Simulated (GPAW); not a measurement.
# Dielectric function and optical constants of CdF2

Wanted: where CdF2 starts to absorb, how strongly, and its refractive index.

Calculated with GPAW 26.7.0; DFT, PBE, plane-wave PAW (GPAW data sets), scalar-relativistic, RPA, optical limit.

**1. The structure**

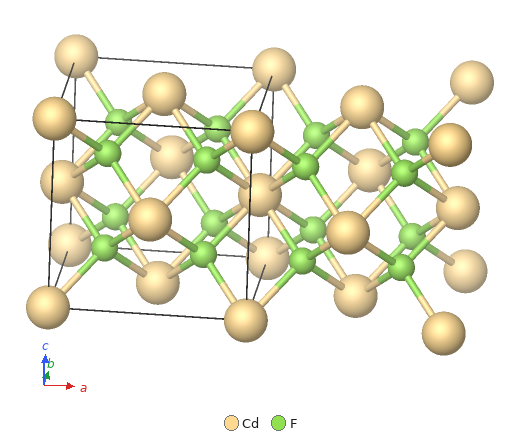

The cell as given, slightly off an axis (cadmium orange, fluorine green). 2×1×1 cells are drawn. This picture shows the conventional cell, with its axes. Some periodic images of atoms are drawn too.

As a file:

```cif
data_structure
_symmetry_space_group_name_H-M 'Fm-3m'
_symmetry_Int_Tables_number 225
_cell_length_a 5.3880
_cell_length_b 5.3880
_cell_length_c 5.3880
_cell_angle_alpha 90.000
_cell_angle_beta 90.000
_cell_angle_gamma 90.000
_cell_volume 156.42
loop_
_atom_site_label
_atom_site_type_symbol
_atom_site_symmetry_multiplicity
_atom_site_Wyckoff_symbol
_atom_site_fract_x
_atom_site_fract_y
_atom_site_fract_z
_atom_site_occupancy
Cd1 Cd 4 a 0.00000 0.00000 0.00000 1
F1 F 8 c 0.25000 0.25000 0.75000 1
```

**2. Dielectric function, RPA**

Local fields let the induced charge screen the field inside the cell, which as a rule lowers ε, most along directions where the density is uneven.

Contents of df.py:

```python
from gpaw.response.df import DielectricFunction

df = DielectricFunction('full.gpw', frequencies={'type': 'nonlinear', 'domega0': 0.03, 'omega2': 8},
                        ecut=50,
                        eta=0.15,
                        nbands=33,
                        txt='df.txt')
for direction in ['x', 'z']:
    df.get_dielectric_function(xc='RPA', direction=direction, filename=f'df_{direction}.csv')
```

Started as:

```console
$ OMP_NUM_THREADS=1 python df.py
```

Log:

```text
Using integrator: PointIntegrator
NonLinearFrequencyDescriptor(from 0.000 to 59.990 eV, 488 points)
Nonperiodic BCs:  [False False False]
Using integrator: PointIntegrator
NonLinearFrequencyDescriptor(from 0.000 to 59.990 eV, 488 points)
Nonperiodic BCs:  [False False False]

Calculating chi0 body with:
    Ground state adapter containing:
    Number of spins: 1
    Number of kpoints: 1000
    Number of irreducible kpoints: 47
    Number of completely occupied states: 13
    Number of partially occupied states: 13

    Linear response parametrization:
    q_c: [0.0, 0.0, 0.0]
    Number of frequency points: 488
    Planewave cutoff: 50.0
    Number of bands: 33
    Number of planewaves: 27
    Broadening (eta): 0.15

Integrating chi0 body.

Symmetries of q_c:
    Direct symmetries (Uq -> q): 48
    Indirect symmetries (TUq -> q): 0
In total 48 allowed symmetries.

47 groups of equivalent kpoints. 95.3% reduction.

Integral kind: spectral function

Calculating chi0 optical extensions with:
    Ground state adapter containing:
    Number of spins: 1
    Number of kpoints: 1000
    Number of irreducible kpoints: 47
    Number of completely occupied states: 13
    Number of partially occupied states: 13

    Linear response parametrization:
    Number of frequency points: 488
    Planewave cutoff: 50.0
    Number of bands: 33
    Number of planewaves: 27
    Broadening (eta): 0.15
Integrating chi0 head and wings.

Symmetries of q_c:
    Direct symmetries (Uq -> q): 48
    Indirect symmetries (TUq -> q): 0
In total 48 allowed symmetries.

47 groups of equivalent kpoints. 95.3% reduction.

Integral kind: spectral function wings
```

The job ended after 6.7 s (1 thread of Arm Neoverse V1, shared host; peak memory 0.23 GiB).

Numbers from this step:

| Quantity | Value |
| --- | --- |
| electronic dielectric constant ε∞, mean over x, y and z (by symmetry where fewer were run) | 2.627 |

Some rows of df_x.csv (energy; Re and Im without local fields; Re and Im with them):

```text
0.000000, 2.683275, 0.000000, 2.626882, 0.000000
0.429336, 2.687415, 0.002915, 2.630957, 0.002869
0.878195, 2.700881, 0.006162, 2.644215, 0.006068
1.347938, 2.726030, 0.010063, 2.668987, 0.009916
1.840057, 2.766937, 0.015207, 2.709312, 0.014998
2.356191, 2.831227, 0.022901, 2.772759, 0.022617
2.898142, 2.935595, 0.036993, 2.875928, 0.036605
3.467895, 3.130784, 0.078024, 3.069333, 0.077432
4.067647, 3.323418, 0.420661, 3.259271, 0.419075
4.699832, 3.263505, 1.131183, 3.202744, 1.126840
5.367152, 3.205828, 1.118894, 3.139136, 1.113064
6.072622, 2.950313, 1.011122, 2.876644, 1.007794
6.819608, 2.695605, 1.215431, 2.614750, 1.212390
7.611886, 2.531652, 1.169619, 2.434349, 1.156705
8.453705, 2.464961, 1.051514, 2.373814, 1.019275
9.349861, 2.706743, 1.274800, 2.636893, 1.282595
10.305790, 2.086787, 2.532986, 1.961701, 2.522135
11.327680, 1.785822, 1.233090, 1.599097, 1.196977
12.422601, 1.922244, 2.312798, 1.775237, 2.179390
13.598673, 1.854565, 2.780406, 1.808569, 2.440667
```

The Im ε, E ∥ x or z has structure finer than the step of the table below, so its rows give means over 1 eV, whole bins alone (the curve runs from 0 to 14.0 eV). Peaks (eV: height): 5.7: 1.47, 6.3: 1.46, 10.2: 2.53, 12.4: 2.18, 13.7: 2.55.

Values under the direct gap are tails of Lorentzian lines. The Im ε, E ∥ x or z by photon energy; means over each step:

```csv
photon energy (eV),"Im ε, E ∥ x or z"
1,0.00712
2,0.0175
3,0.0446
4,0.352
5,1.01
6,1.27
7,1.26
8,1.14
9,1.22
10,2.12
11,1.53
12,1.60
13,1.72
```

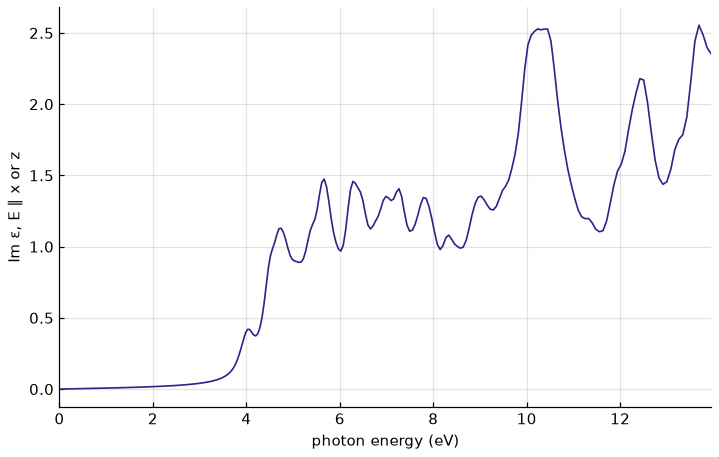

Im ε, E ∥ x or z against photon energy.

Re ε, E ∥ x or z against photon energy:

```csv
photon energy (eV),"Re ε, E ∥ x or z"
0,2.63
1,2.65
2,2.73
3,2.90
4,3.30
5,2.97
6,2.73
7,2.52
8,2.14
9,2.55
10,2.73
11,1.26
12,2.13
13,1.69
```

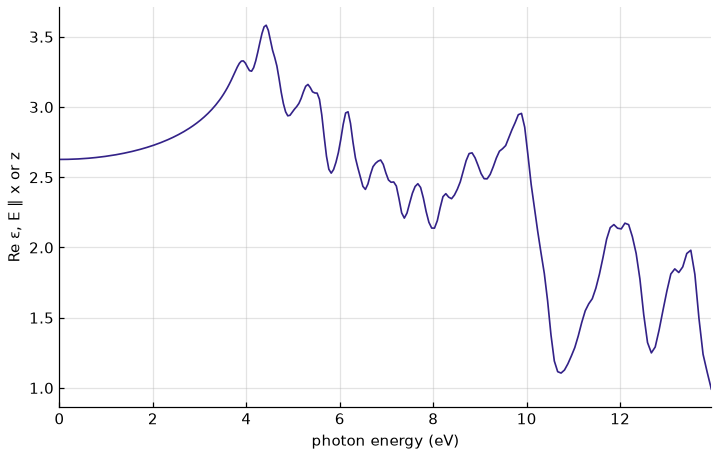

Re ε, E ∥ x or z, plotted against photon energy.

The reflectivity at normal incidence, E ∥ x or z has structure finer than the step of the table below, so its rows give means over 1 eV, whole bins alone (the curve runs from 0 to 14.0 eV). Peaks (eV: height): 4.5: 10.1, 5.6: 9.69, 6.2: 9.30, 10.4: 13.7, 12.5: 11.6.

Reflectivity at normal incidence, E ∥ x or z against photon energy; means over each step:

```csv
photon energy (eV),"reflectivity at normal incidence, E ∥ x or z (%)"
1,5.72
2,6.05
3,6.82
4,8.66
5,8.94
6,8.47
7,7.61
8,6.75
9,7.82
10,11.9
11,7.97
12,8.36
13,8.84
```

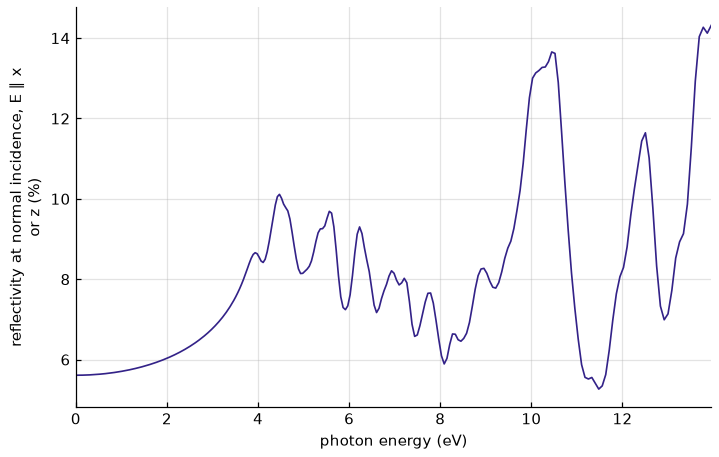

Reflectivity at normal incidence, E ∥ x or z, plotted against photon energy.

The refractive index n and extinction k by photon energy:

```csv
photon energy (eV),n,k
0,1.62,0
1,1.63,0.00215
2,1.65,0.00516
3,1.70,0.0119
4,1.82,0.111
5,1.74,0.260
6,1.68,0.291
7,1.64,0.412
8,1.51,0.379
9,1.65,0.410
10,1.78,0.661
11,1.25,0.549
12,1.55,0.506
13,1.40,0.520
```

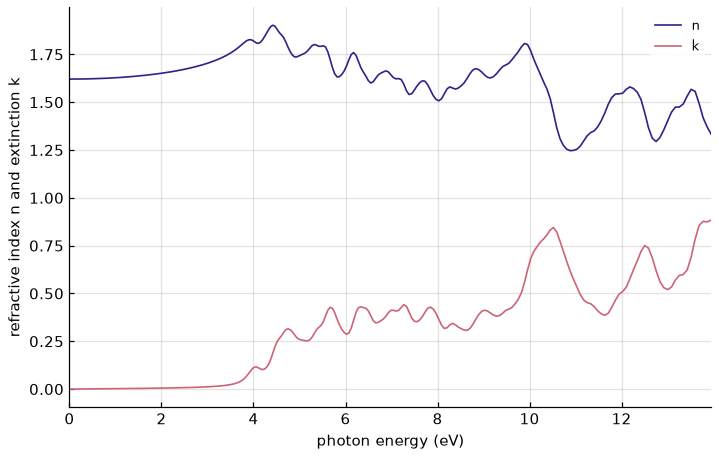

Refractive index n and extinction k against photon energy.

The Im ε, E ∥ x or z has structure finer than the step of the table below, so its rows give means over 0.5 eV, whole bins alone (the curve runs from 0 to 14.0 eV). Peaks (eV: height): without local fields 5.66: 1.47, 6.28: 1.46, 10.38: 2.54, 12.42: 2.31, 13.69: 2.87; with local fields 5.66: 1.47, 6.28: 1.46, 10.24: 2.53, 12.42: 2.18, 13.69: 2.55.

Values under the direct gap are tails of Lorentzian lines. The Im ε, E ∥ x or z by photon energy; means over each step:

```csv
photon energy (eV),without local fields,with local fields
0.5,0.00342,0.00337
1.0,0.00714,0.00703
1.5,0.0116,0.0114
2.0,0.0174,0.0171
2.5,0.0260,0.0257
3.0,0.0420,0.0416
3.5,0.0914,0.0907
4.0,0.340,0.338
4.5,0.836,0.830
5.0,0.959,0.956
5.5,1.25,1.25
6.0,1.14,1.14
6.5,1.29,1.29
7.0,1.31,1.31
7.5,1.23,1.22
8.0,1.17,1.16
8.5,1.07,1.03
9.0,1.31,1.28
9.5,1.39,1.41
10.0,2.23,2.23
10.5,2.33,2.33
11.0,1.43,1.41
11.5,1.20,1.16
12.0,1.71,1.58
12.5,2.13,2.00
13.0,1.81,1.55
13.5,2.46,2.14
```

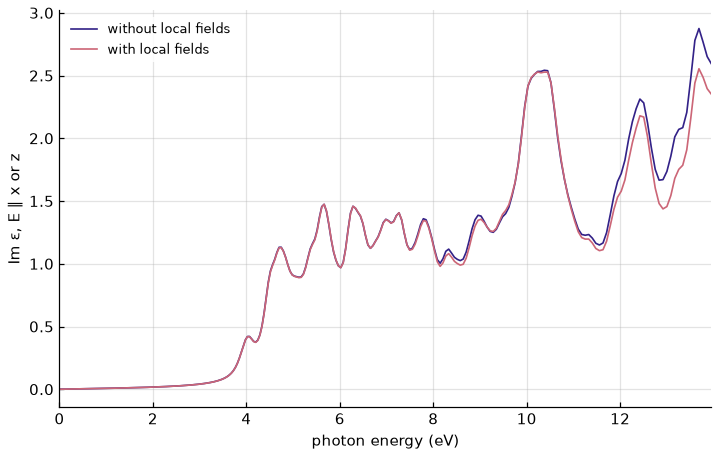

Im ε, E ∥ x or z against photon energy.

Optical constants at common wavelengths, from n + ik = √ε:

```csv
wavelength (nm),n,k,R (%),1/α
1550,1.63,0.002,5.7,73 µm
633,1.65,0.005,6.0,10 µm
532,1.66,0.007,6.2,6.4 µm
450,1.69,0.009,6.5,3.8 µm
405,1.71,0.013,6.8,2.5 µm
365,1.74,0.020,7.3,1.5 µm
248,1.74,0.260,8.2,76 nm
```

Below the direct gap, k and the depth come from the tails of the Lorentzian lines, not from transitions.

Rows near the edge hang on the gap, which this functional as a rule makes too small, and phonon-assisted absorption is left out.

**3. Outcome**

- electronic dielectric constant ε∞, mean over x, y and z (by symmetry where fewer were run) (RPA): 2.63

At this level (PBE, RPA) CdF2 has ε∞ = 2.63 and n = 1.63 at 1550 nm. Local fields change the static value along x from 2.68 to 2.63 (-2 %). Distinct maxima of Im ε, read by a parabola through the highest points, lie at 5.65 eV (1.5), 10.25 eV (2.5), 12.46 eV (2.2) and 13.70 eV (2.6). Excitons and phonon-assisted transitions are missing; PBE gaps are as a rule too small, which pulls the onset down and ε∞ up. The sum runs over mesh points, so small or evenly spaced maxima can still be ripples of the mesh. In this version of GPAW the matrix elements of the optical limit are incomplete, which can lower ε − 1 by up to a tenth where first-row anions or d states rule, and shift it by more in d metals.

[Machine, clock and banner lines and Python warnings are left out of the logs.]

[Logs are printed without paths, hosts, clocks, repeated set-up lines and the standing remarks that a program may print on its own settings, such as how far it seeks lower states.]

[Hosts, paths, dates, database ids (printed as entryN), source tags and the programs' standing remarks are cut or masked in the printed files.]
